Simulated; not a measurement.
# Neighbours in Be, shell by shell

Be, cubic, space group Im3̄m (No. 229); a = 2.493 Å. Cell and atoms were relaxed with PBEsol.

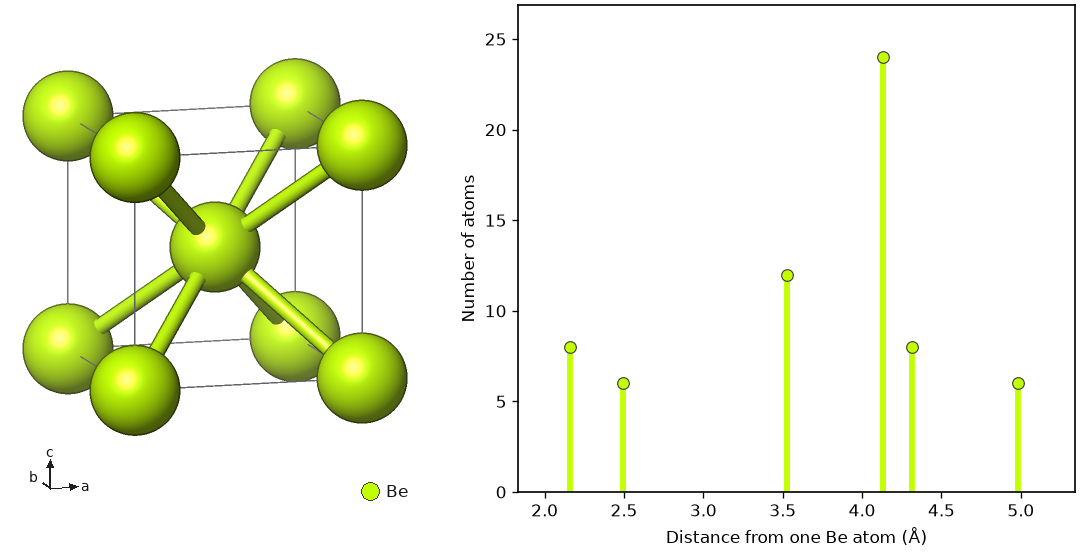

Counting outward from one Be, the atoms come in shells: 8 Be at 2.16 Å, 6 Be at 2.49 Å, 12 Be at 3.52 Å and 24 Be at 4.13 Å. Eight nearest neighbours with six more only 15 % farther out mark a body-centred cubic lattice. A pair distribution function has its peaks at these distances, each broadened by the atoms' motion.

| distance (Å) | element | atoms |
| --- | --- | --- |
| 2.159 | Be | 8 |
| 2.493 | Be | 6 |
| 3.525 | Be | 12 |
| 4.133 | Be | 24 |
| 4.317 | Be | 8 |
| 4.985 | Be | 6 |

This is not the usual form of Be, which has the space group P6₃/mmc.

The run (cell relaxation, PBEsol, Be, 1 atom, k-mesh 24×24×24, cutoff 420 eV) took 2.2 s on 4 threads of Arm Neoverse V1, shared host.
